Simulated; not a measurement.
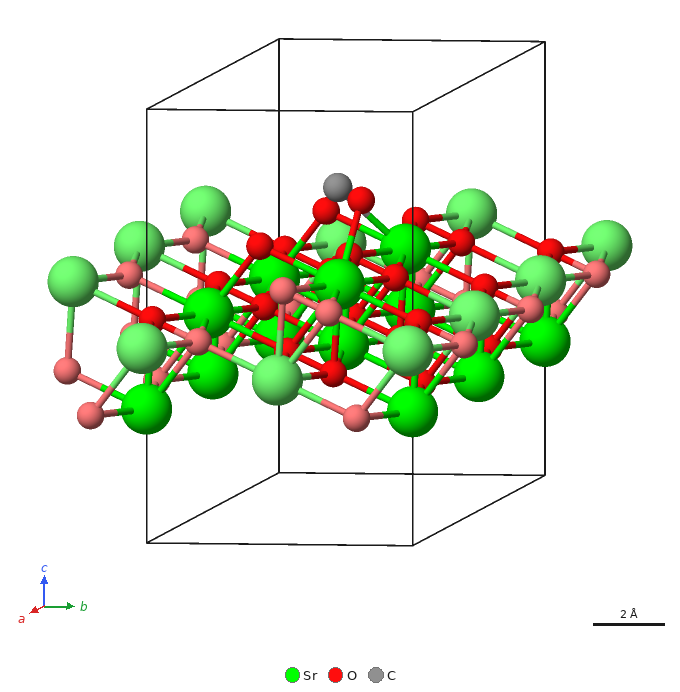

Fig. 1: The starting structure (ball-and-stick view of the cell of the calculation, with the vacuum cut short, seen slightly off an axis; neighbours outside the cell are drawn fainter). An atom can appear more than once, as a periodic image.

Sr₈CO₁₇: geometry relaxation (part 1 of 6)

System: Sr₈CO₁₇ (slab, 26 atoms in the cell).
Method: DFT PBEsol, scalar-relativistic, plane waves, PAW, no spin polarisation.

The structure derives from a Materials Project entry. The input holds or restrains some coordinates. Forces given for the steps count only the free coordinates. It belongs to a series of runs on one base structure; here: end point B relaxed.

**What the program printed**
```
Engine: dft, aarch64-unknown-linux-gnu
Pseudopotentials: kind: paw
Pseudopotential: Sr, paw, valence charge 10, recommended cutoff 420 eV (normal), Sr.paw
Pseudopotential: O, paw, valence charge 6, recommended cutoff 420 eV (normal), O.paw
Pseudopotential: C, paw, valence charge 4, recommended cutoff 420 eV (normal), C.paw
Functional definition: PBEsol
  exchange = pbesol_x
  correlation = pbesol_c
Crystal: 26 atoms, lattice volume = 1247.383 Å³
Basis set: ecut = 420 eV, 24409 PW (Γ), exchange–correlation on 144×108×240 points (8 copies of the dense FFT grid, shifted against one another)
Bands: 119, of which v1, the nominal top of the filled ones, is band 93 counted from 1 (92 counted from 0)
Symmetry: 1 space group operations
Space group: P1 (ITA 1), of the structure as read, at distance tolerance 1.1e-4 Å
k-points: 4
Non-local potential: Sr, projectors of the file, l = 0: 3, l = 1: 2, l = 2: 2
Non-local potential: O, projectors of the file, l = 0: 2, l = 1: 2, l = 2: 1
Non-local potential: C, projectors of the file, l = 0: 2, l = 1: 2, l = 2: 1
PAW form: soft (Blöchl's): semilocal exchange-correlation on the pseudo side does not see the compensation charge
PAW frozen core: Sr, regenerated for the run's functional, and the local potential with it (the file was generated under x = pbe(κ = 0.804, μ = 0.2195149727645171), c = pbe(β = 0.06672455060314922))
PAW frozen core: O, regenerated for the run's functional, and the local potential with it (the file was generated under x = pbe(κ = 0.804, μ = 0.2195149727645171), c = pbe(β = 0.06672455060314922))
PAW frozen core: C, regenerated for the run's functional, and the local potential with it (the file was generated under x = pbe(κ = 0.804, μ = 0.2195149727645171), c = pbe(β = 0.06672455060314922))
PAW one-centre angular grid: Sr, 110 points (default); XC on 64 Gauss nodes
PAW one-centre angular grid: O, 110 points (default); XC on 64 Gauss nodes
PAW one-centre angular grid: C, 110 points (default); XC on 64 Gauss nodes
Initial density: superposition of atomic densities (neutral atoms: chi_scale 0, normalization atom), corrected by the library's trained network
Initial wavefunctions: pseudopotential atomic-orbital guess
Functional: x = pbesol(κ = 0.804, μ = 0.12345679012345678), c = pbesol(β = 0.046)
SCF iter   1: F=—  HF=-37704.449910 eV  |F-HF|=—  |Δ(HF+E_count)|=         —  Δρ=3.01e-2  dr2=2.43e1  ethr=1.77e-3  ⟨swp⟩=9.5  Hψ=2629  notcnv=0  defer=45
preconditioner: auto → LDOS  [insulator: Δε(μ)=0.022 eV  Ē_g=12.803 eV  σ=0.020 eV  W_gap=0.56  n_scr=172 (ndim 8)  ℏωp=13.7 eV  f_vac=0.624  D(μ)=50.05/eV (n_scr^D=422)  ε∞_Penn≈2.1  β→1.0]
SCF iter   2: F=—  HF=-37704.546621 eV  |F-HF|=—  |Δ(HF+E_count)|=   9.67e-2  Δρ=4.34e-2  dr2=1.88e1  ethr=1.77e-3  ⟨swp⟩=3.0  Hψ=903  notcnv=0  defer=79
preconditioner: auto → Resta (q_TF=auto, 1.987 Å⁻¹)  ε∞=2.2  [insulator: Δε(μ)=0.102 eV  Ē_g=12.749 eV  σ=0.020 eV  W_gap=1.00  n_scr=172 (ndim 8)  ℏωp=13.7 eV  f_vac=0.626  D(μ)=0.06/eV (n_scr^D=0)  ε∞_Penn≈2.2  vacuum switching on, ρ_ref=1.2e-2 e/Å³  β→0.5]
SCF iter   3: F=—  HF=-37704.707890 eV  |F-HF|=—  |Δ(HF+E_count)|=   1.61e-1  Δρ=3.72e-2  dr2=2.07e1  ethr=1.77e-3  ⟨swp⟩=2.0  Hψ=421  notcnv=0  defer=79
SCF iter   4: F=—  HF=-37704.952023 eV  |F-HF|=—  |Δ(HF+E_count)|=   2.44e-1  Δρ=5.59e-2  dr2=6.51e1  ethr=1.77e-3  ⟨swp⟩=2.0  Hψ=616  notcnv=0  defer=82  recentre
SCF iter   5: F=—  HF=-37703.847407 eV  |F-HF|=—  |Δ(HF+E_count)|=    1.10e0  Δρ=2.19e-2  dr2=5.72e0  ethr=1.77e-3  ⟨swp⟩=2.0  Hψ=410  notcnv=0  defer=82
SCF iter   6: F=—  HF=-37704.097440 eV  |F-HF|=—  |Δ(HF+E_count)|=   2.50e-1  Δρ=2.72e-2  dr2=1.41e1  ethr=1.77e-3  ⟨swp⟩=2.0  Hψ=579  notcnv=0  defer=82  recentre
SCF iter   7: F=—  HF=-37703.951872 eV  |F-HF|=—  |Δ(HF+E_count)|=   1.46e-1  Δρ=1.66e-2  dr2=4.02e0  ethr=1.77e-3  ⟨swp⟩=2.0  Hψ=550  notcnv=0  defer=82
SCF iter   8: F=—  HF=-37703.820608 eV  |F-HF|=—  |Δ(HF+E_count)|=   1.31e-1  Δρ=1.86e-2  dr2=4.10e0  ethr=1.77e-3  ⟨swp⟩=1.0  Hψ=548  notcnv=0  defer=82
SCF iter   9: F=—  HF=-37703.780840 eV  |F-HF|=—  |Δ(HF+E_count)|=   3.98e-2  Δρ=1.30e-2  dr2=3.12e0  ethr=1.77e-3  ⟨swp⟩=1.0  Hψ=394  notcnv=0  defer=82
SCF iter  10: F=—  HF=-37703.739466 eV  |F-HF|=—  |Δ(HF+E_count)|=   4.14e-2  Δρ=1.42e-2  dr2=4.35e0  ethr=1.68e-3  ⟨swp⟩=1.0  Hψ=394  notcnv=0  defer=82
SCF iter  11: F=—  HF=-37703.671778 eV  |F-HF|=—  |Δ(HF+E_count)|=   6.77e-2  Δρ=8.50e-3  dr2=4.73e-1  ethr=1.68e-3  ⟨swp⟩=1.5  Hψ=551  notcnv=0  defer=79
SCF iter  12: F=—  HF=-37703.649177 eV  |F-HF|=—  |Δ(HF+E_count)|=   2.26e-2  Δρ=6.15e-3  dr2=6.63e-1  ethr=2.54e-4  ⟨swp⟩=1.0  Hψ=397  notcnv=0  defer=79
SCF iter  13: F=—  HF=-37703.692220 eV  |F-HF|=—  |Δ(HF+E_count)|=   4.30e-2  Δρ=2.66e-2  dr2=1.34e1  ethr=2.54e-4  ⟨swp⟩=2.0  Hψ=401  notcnv=0  defer=79  recentre
SCF iter  14: F=—  HF=-37703.657053 eV  |F-HF|=—  |Δ(HF+E_count)|=   3.52e-2  Δρ=6.44e-3  dr2=7.48e-1  ethr=2.54e-4  ⟨swp⟩=1.0  Hψ=397  notcnv=0  defer=79
SCF iter  15: F=—  HF=-37703.647865 eV  |F-HF|=—  |Δ(HF+E_count)|=   9.19e-3  Δρ=4.01e-3  dr2=2.21e-1  ethr=2.54e-4  ⟨swp⟩=1.0  Hψ=548  notcnv=0  defer=79
SCF iter  16: F=—  HF=-37703.644550 eV  |F-HF|=—  |Δ(HF+E_count)|=   3.31e-3  Δρ=3.23e-3  dr2=1.75e-1  ethr=1.19e-4  ⟨swp⟩=1.0  Hψ=395  notcnv=0  defer=79
SCF iter  17: F=—  HF=-37703.655853 eV  |F-HF|=—  |Δ(HF+E_count)|=   1.13e-2  Δρ=4.72e-3  dr2=2.24e-1  ethr=9.42e-5  ⟨swp⟩=2.0  Hψ=411  notcnv=0  defer=79
SCF iter  18: F=—  HF=-37703.652863 eV  |F-HF|=—  |Δ(HF+E_count)|=   2.99e-3  Δρ=3.33e-3  dr2=1.10e-1  ethr=9.42e-5  ⟨swp⟩=2.0  Hψ=400  notcnv=0  defer=79
SCF iter  19: F=—  HF=-37703.653436 eV  |F-HF|=—  |Δ(HF+E_count)|=   5.73e-4  Δρ=4.38e-3  dr2=3.22e-1  ethr=5.92e-5  ⟨swp⟩=2.0  Hψ=402  notcnv=0  defer=79  recentre
SCF iter  20: F=—  HF=-37703.652299 eV  |F-HF|=—  |Δ(HF+E_count)|=   1.14e-3  Δρ=3.29e-3  dr2=2.02e-1  ethr=5.92e-5  ⟨swp⟩=2.0  Hψ=402  notcnv=0  defer=79
SCF iter  21: F=—  HF=-37703.651124 eV  |F-HF|=—  |Δ(HF+E_count)|=   1.17e-3  Δρ=2.76e-3  dr2=1.56e-1  ethr=5.92e-5  ⟨swp⟩=1.0  Hψ=395  notcnv=0  defer=79
SCF iter  22: F=—  HF=-37703.651225 eV  |F-HF|=—  |Δ(HF+E_count)|=   1.00e-4  Δρ=5.62e-4  dr2=4.08e-3  ethr=5.92e-5  ⟨swp⟩=2.0  Hψ=402  notcnv=0  defer=79
SCF iter  23: F=—  HF=-37703.652033 eV  |F-HF|=—  |Δ(HF+E_count)|=   8.09e-4  Δρ=4.65e-4  dr2=3.73e-3  ethr=2.19e-6  ⟨swp⟩=2.0  Hψ=462  notcnv=0  defer=81
SCF iter  24: F=—  HF=-37703.652196 eV  |F-HF|=—  |Δ(HF+E_count)|=   1.62e-4  Δρ=3.14e-4  dr2=1.91e-3  ethr=2.01e-6  ⟨swp⟩=1.0  Hψ=395  notcnv=0  defer=81
SCF iter  25: F=—  HF=-37703.652332 eV  |F-HF|=—  |Δ(HF+E_count)|=   1.36e-4  Δρ=1.20e-4  dr2=1.34e-4  ethr=1.03e-6  ⟨swp⟩=1.0  Hψ=395  notcnv=0  defer=81
SCF iter  26: F=—  HF=-37703.652405 eV  |F-HF|=—  |Δ(HF+E_count)|=   7.32e-5  Δρ=1.18e-4  dr2=2.40e-4  ethr=7.19e-8  ⟨swp⟩=1.0  Hψ=415  notcnv=0  defer=81
SCF iter  27: F=—  HF=-37703.652445 eV  |F-HF|=—  |Δ(HF+E_count)|=   3.96e-5  Δρ=8.55e-5  dr2=1.13e-4  ethr=7.19e-8  ⟨swp⟩=1.0  Hψ=395  notcnv=0  defer=81
SCF iter  28: F=—  HF=-37703.652459 eV  |F-HF|=—  |Δ(HF+E_count)|=   1.44e-5  Δρ=5.05e-5  dr2=3.60e-5  ethr=6.06e-8  ⟨swp⟩=1.0  Hψ=395  notcnv=0  defer=81
SCF iter  29: F=—  HF=-37703.652467 eV  |F-HF|=—  |Δ(HF+E_count)|=   7.73e-6  Δρ=5.42e-5  dr2=2.70e-5  ethr=1.21e-8  ⟨swp⟩=3.2  Hψ=1139  notcnv=0
SCF iter  30: F=-37703.652467 eV  HF=-37703.652464 eV  |F-HF|=3.26e-6  |Δ(HF+E_count)|=   3.52e-6  Δρ=1.91e-5  dr2=3.42e-6  ethr=1.21e-8  ⟨swp⟩=3.0  Hψ=1058  notcnv=0
[...]
  greatest PAW one-centre occupation: 0.986 electrons in one spin orbital (limit 2), on the Sr atom at site 18 (counted from 0), in its partial waves of l = 0
relax step   1: F+E_penalty+E_count = -37703.65246677 eV  Δ(F+E_penalty+E_count) = +0.000e0 eV  max|allowed force component| = 4.963e0 eV/Å  Δτ_max = 0.0000 Å  (30 SCF iters, dr2 threshold 2.25e-5 eV, accepted)
Initial density: handed on by an earlier stage of this run
Initial wavefunctions: those handed on with the density
preconditioner: auto → LDOS  [insulator: Δε(μ)=0.089 eV  Ē_g=13.143 eV  σ=0.020 eV  W_gap=0.70  n_scr=172 (ndim 8)  ℏωp=13.7 eV  f_vac=0.628  D(μ)=44.54/eV (n_scr^D=344)  ε∞_Penn≈2.1  β→1.0]
relax step   2: F+E_penalty+E_count = -37707.84005529 eV  Δ(F+E_penalty+E_count) = -4.188e0 eV  max|allowed force component| = 6.788e0 eV/Å  Δτ_max = 0.1944 Å  (23 SCF iters, dr2 threshold 1.00e-4 eV, accepted)
preconditioner: auto → LDOS  [insulator: Δε(μ)=0.105 eV  Ē_g=13.408 eV  σ=0.020 eV  W_gap=0.65  n_scr=172 (ndim 8)  ℏωp=13.7 eV  f_vac=0.631  D(μ)=45.45/eV (n_scr^D=360)  ε∞_Penn≈2.0  β→1.0]
preconditioner: auto → Resta (q_TF=auto, 1.987 Å⁻¹)  ε∞=2.1  [insulator: Δε(μ)=0.333 eV  Ē_g=12.958 eV  σ=0.020 eV  W_gap=1.00  n_scr=172 (ndim 8)  ℏωp=13.5 eV  f_vac=0.633  D(μ)=0.00/eV (n_scr^D=0)  ε∞_Penn≈2.1  vacuum switching on, ρ_ref=1.2e-2 e/Å³  β→0.5]
  greatest PAW one-centre occupation: 0.986 electrons in one spin orbital (limit 2), on the Sr atom at site 15 (counted from 0), in its partial waves of l = 0
relax step   3: F+E_penalty+E_count = -37711.45014448 eV  Δ(F+E_penalty+E_count) = -3.610e0 eV  max|allowed force component| = 5.866e0 eV/Å  Δτ_max = 0.1949 Å  (20 SCF iters, dr2 threshold 1.00e-4 eV, accepted)
preconditioner: auto → LDOS  [insulator: Δε(μ)=0.056 eV  Ē_g=13.482 eV  σ=0.020 eV  W_gap=0.95  n_scr=172 (ndim 8)  ℏωp=13.5 eV  f_vac=0.637  D(μ)=7.30/eV (n_scr^D=26)  ε∞_Penn≈2.0  β→1.0]
relax step   4: F+E_penalty+E_count = -37712.41057534 eV  Δ(F+E_penalty+E_count) = -9.604e-1 eV  max|allowed force component| = 1.200e1 eV/Å  Δτ_max = 0.1949 Å  (38 SCF iters, dr2 threshold 1.00e-4 eV, accepted)
preconditioner: auto → LDOS  [metal: Δε(μ)=0.018 eV  Ē_g=13.320 eV  σ=0.020 eV  W_gap=0.48  n_scr=172 (ndim 8)  ℏωp=13.5 eV  f_vac=0.639  D(μ)=38.08/eV (n_scr^D=280)  β→1.0]
  greatest PAW one-centre occupation: 0.986 electrons in one spin orbital (limit 2), on the Sr atom at site 0 (counted from 0), in its partial waves of l = 0
relax step   5: F+E_penalty+E_count = -37713.69997266 eV  Δ(F+E_penalty+E_count) = -1.289e0 eV  max|allowed force component| = 2.818e0 eV/Å  Δτ_max = 0.1947 Å  (21 SCF iters, dr2 threshold 1.00e-4 eV, accepted)
preconditioner: auto → LDOS  [insulator: Δε(μ)=0.026 eV  Ē_g=13.290 eV  σ=0.020 eV  W_gap=0.63  n_scr=172 (ndim 8)  ℏωp=13.5 eV  f_vac=0.637  D(μ)=32.38/eV (n_scr^D=214)  ε∞_Penn≈2.0  β→1.0]
preconditioner: auto → Resta (q_TF=auto, 1.987 Å⁻¹)  ε∞=2.0  [insulator: Δε(μ)=0.108 eV  Ē_g=13.288 eV  σ=0.020 eV  W_gap=1.00  n_scr=172 (ndim 8)  ℏωp=13.5 eV  f_vac=0.637  D(μ)=0.02/eV (n_scr^D=0)  ε∞_Penn≈2.0  vacuum switching on, ρ_ref=1.3e-2 e/Å³  β→0.5]
relax step   6: F+E_penalty+E_count = -37714.01885210 eV  Δ(F+E_penalty+E_count) = -3.189e-1 eV  max|allowed force component| = 1.953e0 eV/Å  Δτ_max = 0.2000 Å  (23 SCF iters, dr2 threshold 1.00e-4 eV, accepted)
preconditioner: auto → LDOS  [insulator: Δε(μ)=0.027 eV  Ē_g=13.274 eV  σ=0.020 eV  W_gap=0.66  n_scr=172 (ndim 8)  ℏωp=13.5 eV  f_vac=0.636  D(μ)=31.44/eV (n_scr^D=212)  ε∞_Penn≈2.0  β→1.0]
preconditioner: auto → Resta (q_TF=auto, 1.987 Å⁻¹)  ε∞=2.0  [insulator: Δε(μ)=0.164 eV  Ē_g=13.288 eV  σ=0.020 eV  W_gap=1.00  n_scr=172 (ndim 8)  ℏωp=13.5 eV  f_vac=0.636  D(μ)=0.00/eV (n_scr^D=0)  ε∞_Penn≈2.0  vacuum switching on, ρ_ref=1.3e-2 e/Å³  β→0.5]
relax step   7: F+E_penalty+E_count = -37714.28631901 eV  Δ(F+E_penalty+E_count) = -2.675e-1 eV  max|allowed force component| = 3.437e-1 eV/Å  Δτ_max = 0.1941 Å  (23 SCF iters, dr2 threshold 1.00e-4 eV, accepted)
preconditioner: auto → Resta (q_TF=auto, 1.987 Å⁻¹)  ε∞=2.0  [insulator: Δε(μ)=0.078 eV  Ē_g=13.251 eV  σ=0.020 eV  W_gap=0.99  n_scr=172 (ndim 8)  ℏωp=13.5 eV  f_vac=0.636  D(μ)=0.82/eV (n_scr^D=0)  ε∞_Penn≈2.0  vacuum switching on, ρ_ref=1.3e-2 e/Å³]
  greatest PAW one-centre occupation: 0.987 electrons in one spin orbital (limit 2), on the Sr atom at site 0 (counted from 0), in its partial waves of l = 0
relax step   8: F+E_penalty+E_count = -37714.47223042 eV  Δ(F+E_penalty+E_count) = -1.859e-1 eV  max|allowed force component| = 8.426e-1 eV/Å  Δτ_max = 0.2000 Å  (28 SCF iters, dr2 threshold 7.39e-6 eV, accepted)
preconditioner: auto → LDOS  [insulator: Δε(μ)=0.037 eV  Ē_g=13.247 eV  σ=0.020 eV  W_gap=0.80  n_scr=172 (ndim 8)  ℏωp=13.5 eV  f_vac=0.635  D(μ)=16.78/eV (n_scr^D=80)  ε∞_Penn≈2.0  β→1.0]
preconditioner: auto → Resta (q_TF=auto, 1.987 Å⁻¹)  ε∞=2.0  [insulator: Δε(μ)=0.093 eV  Ē_g=13.233 eV  σ=0.020 eV  W_gap=1.00  n_scr=172 (ndim 8)  ℏωp=13.5 eV  f_vac=0.635  D(μ)=0.15/eV (n_scr^D=0)  ε∞_Penn≈2.0  vacuum switching on, ρ_ref=1.3e-2 e/Å³  β→0.5]
  greatest PAW one-centre occupation: 0.987 electrons in one spin orbital (limit 2), on the Sr atom at site 21 (counted from 0), in its partial waves of l = 0
relax step   9: F+E_penalty+E_count = -37714.67497776 eV  Δ(F+E_penalty+E_count) = -2.027e-1 eV  max|allowed force component| = 1.489e0 eV/Å  Δτ_max = 0.1939 Å  (21 SCF iters, dr2 threshold 4.44e-5 eV, accepted)
preconditioner: auto → Resta (q_TF=auto, 1.987 Å⁻¹)  ε∞=2.0  [insulator: Δε(μ)=0.095 eV  Ē_g=13.292 eV  σ=0.020 eV  W_gap=1.00  n_scr=172 (ndim 8)  ℏωp=13.5 eV  f_vac=0.636  D(μ)=0.12/eV (n_scr^D=0)  ε∞_Penn≈2.0  vacuum switching on, ρ_ref=1.3e-2 e/Å³]
relax step  10: F+E_penalty+E_count = -37714.86926459 eV  Δ(F+E_penalty+E_count) = -1.943e-1 eV  max|allowed force component| = 1.116e0 eV/Å  Δτ_max = 0.1949 Å  (20 SCF iters, dr2 threshold 1.00e-4 eV, accepted)
preconditioner: auto → Resta (q_TF=auto, 1.987 Å⁻¹)  ε∞=2.0  [insulator: Δε(μ)=0.192 eV  Ē_g=13.178 eV  σ=0.020 eV  W_gap=1.00  n_scr=172 (ndim 8)  ℏωp=13.5 eV  f_vac=0.635  D(μ)=0.00/eV (n_scr^D=0)  ε∞_Penn≈2.0  vacuum switching on, ρ_ref=1.3e-2 e/Å³]
relax step  11: F+E_penalty+E_count = -37715.03570317 eV  Δ(F+E_penalty+E_count) = -1.664e-1 eV  max|allowed force component| = 3.604e-1 eV/Å  Δτ_max = 0.1959 Å  (20 SCF iters, dr2 threshold 1.00e-4 eV, accepted)
preconditioner: auto → Resta (q_TF=auto, 1.987 Å⁻¹)  ε∞=2.0  [insulator: Δε(μ)=0.426 eV  Ē_g=13.208 eV  σ=0.020 eV  W_gap=1.00  n_scr=172 (ndim 8)  ℏωp=13.5 eV  f_vac=0.637  D(μ)=0.00/eV (n_scr^D=0)  ε∞_Penn≈2.0  vacuum switching on, ρ_ref=1.3e-2 e/Å³]
relax step  12: F+E_penalty+E_count = -37715.21656353 eV  Δ(F+E_penalty+E_count) = -1.809e-1 eV  max|allowed force component| = 4.938e-1 eV/Å  Δτ_max = 0.1961 Å  (15 SCF iters, dr2 threshold 1.36e-5 eV, accepted)
preconditioner: auto → Resta (q_TF=auto, 1.987 Å⁻¹)  ε∞=2.0  [insulator: Δε(μ)=0.673 eV  Ē_g=13.229 eV  σ=0.020 eV  W_gap=1.00  n_scr=172 (ndim 8)  ℏωp=13.5 eV  f_vac=0.638  D(μ)=0.00/eV (n_scr^D=0)  ε∞_Penn≈2.0  vacuum switching on, ρ_ref=1.3e-2 e/Å³]
relax step  13: F+E_penalty+E_count = -37715.43012419 eV  Δ(F+E_penalty+E_count) = -2.136e-1 eV  max|allowed force component| = 5.845e-1 eV/Å  Δτ_max = 0.1989 Å  (11 SCF iters, dr2 threshold 2.55e-5 eV, accepted)
preconditioner: auto → Resta (q_TF=auto, 1.987 Å⁻¹)  ε∞=2.0  [insulator: Δε(μ)=1.720 eV  Ē_g=13.260 eV  σ=0.020 eV  W_gap=1.00  n_scr=172 (ndim 8)  ℏωp=13.5 eV  f_vac=0.639  D(μ)=0.00/eV (n_scr^D=0)  ε∞_Penn≈2.0  vacuum switching on, ρ_ref=1.3e-2 e/Å³]
relax step  14: F+E_penalty+E_count = -37715.74360915 eV  Δ(F+E_penalty+E_count) = -3.135e-1 eV  max|allowed force component| = 8.470e-1 eV/Å  Δτ_max = 0.1956 Å  (8 SCF iters, dr2 threshold 1.00e-4 eV, accepted)
preconditioner: auto → Resta (q_TF=auto, 1.987 Å⁻¹)  ε∞=2.0  [insulator: Δε(μ)=1.682 eV  Ē_g=13.359 eV  σ=0.020 eV  W_gap=1.00  n_scr=172 (ndim 8)  ℏωp=13.5 eV  f_vac=0.640  D(μ)=0.00/eV (n_scr^D=0)  ε∞_Penn≈2.0  vacuum switching on, ρ_ref=1.3e-2 e/Å³]
relax step  15: F+E_penalty+E_count = -37716.04737553 eV  Δ(F+E_penalty+E_count) = -3.038e-1 eV  max|allowed force component| = 1.122e0 eV/Å  Δτ_max = 0.1948 Å  (7 SCF iters, dr2 threshold 1.00e-4 eV, accepted)
preconditioner: auto → Resta (q_TF=auto, 1.987 Å⁻¹)  ε∞=2.0  [insulator: Δε(μ)=1.438 eV  Ē_g=13.292 eV  σ=0.020 eV  W_gap=1.00  n_scr=172 (ndim 8)  ℏωp=13.5 eV  f_vac=0.640  D(μ)=0.00/eV (n_scr^D=0)  ε∞_Penn≈2.0  vacuum switching on, ρ_ref=1.3e-2 e/Å³]
relax step  16: F+E_penalty+E_count = -37716.17270210 eV  Δ(F+E_penalty+E_count) = -1.253e-1 eV  max|allowed force component| = 7.025e-1 eV/Å  Δτ_max = 0.1920 Å  (7 SCF iters, dr2 threshold 1.00e-4 eV, accepted)
preconditioner: auto → Resta (q_TF=auto, 1.987 Å⁻¹)  ε∞=2.0  [insulator: Δε(μ)=1.143 eV  Ē_g=13.265 eV  σ=0.020 eV  W_gap=1.00  n_scr=172 (ndim 8)  ℏωp=13.5 eV  f_vac=0.639  D(μ)=0.00/eV (n_scr^D=0)  ε∞_Penn≈2.0  vacuum switching on, ρ_ref=1.3e-2 e/Å³]
relax step  17: F+E_penalty+E_count = -37716.11177631 eV  Δ(F+E_penalty+E_count) = +6.093e-2 eV  max|allowed force component| = 4.052e0 eV/Å  Δτ_max = 0.1949 Å  (7 SCF iters, dr2 threshold 1.00e-4 eV, rejected (line search))
preconditioner: auto → Resta (q_TF=auto, 1.987 Å⁻¹)  ε∞=2.0  [insulator: Δε(μ)=1.192 eV  Ē_g=13.319 eV  σ=0.020 eV  W_gap=1.00  n_scr=172 (ndim 8)  ℏωp=13.5 eV  f_vac=0.639  D(μ)=0.00/eV (n_scr^D=0)  ε∞_Penn≈2.0  vacuum switching on, ρ_ref=1.3e-2 e/Å³]
relax step  18: F+E_penalty+E_count = -37716.24186311 eV  Δ(F+E_penalty+E_count) = -6.916e-2 eV  max|allowed force component| = 8.483e-1 eV/Å  Δτ_max = 0.0948 Å  (10 SCF iters, accepted)
preconditioner: auto → Resta (q_TF=auto, 1.987 Å⁻¹)  ε∞=2.0  [insulator: Δε(μ)=1.261 eV  Ē_g=13.294 eV  σ=0.020 eV  W_gap=1.00  n_scr=172 (ndim 8)  ℏωp=13.5 eV  f_vac=0.639  D(μ)=0.00/eV (n_scr^D=0)  ε∞_Penn≈2.0  vacuum switching on, ρ_ref=1.3e-2 e/Å³]
relax step  19: F+E_penalty+E_count = -37716.26392733 eV  Δ(F+E_penalty+E_count) = -2.206e-2 eV  max|allowed force component| = 1.204e0 eV/Å  Δτ_max = 0.0975 Å  (7 SCF iters, dr2 threshold 1.00e-4 eV, accepted)
preconditioner: auto → Resta (q_TF=auto, 1.987 Å⁻¹)  ε∞=2.0  [insulator: Δε(μ)=1.201 eV  Ē_g=13.293 eV  σ=0.020 eV  W_gap=1.00  n_scr=172 (ndim 8)  ℏωp=13.5 eV  f_vac=0.639  D(μ)=0.00/eV (n_scr^D=0)  ε∞_Penn≈2.0  vacuum switching on, ρ_ref=1.3e-2 e/Å³]
relax step  20: F+E_penalty+E_count = -37716.27316218 eV  Δ(F+E_penalty+E_count) = -9.235e-3 eV  max|allowed force component| = 2.456e0 eV/Å  Δτ_max = 0.1462 Å  (7 SCF iters, dr2 threshold 1.00e-4 eV, accepted)
preconditioner: auto → Resta (q_TF=auto, 1.987 Å⁻¹)  ε∞=2.0  [insulator: Δε(μ)=1.194 eV  Ē_g=13.291 eV  σ=0.020 eV  W_gap=1.00  n_scr=172 (ndim 8)  ℏωp=13.5 eV  f_vac=0.640  D(μ)=0.00/eV (n_scr^D=0)  ε∞_Penn≈2.0  vacuum switching on, ρ_ref=1.3e-2 e/Å³]
```

The PBEsol relaxation behind this (26 atoms in its input) took 8.6 min of wall time on 4 threads of Arm Neoverse V1, with a peak memory of 2.7 GiB. Command: `dft run input.yaml --threads 4 --pin off --max-ram 10240MiB --backend cpu --events-out ev --progress --plain --runs-dir out`. The host was shared, and the program was a development build.
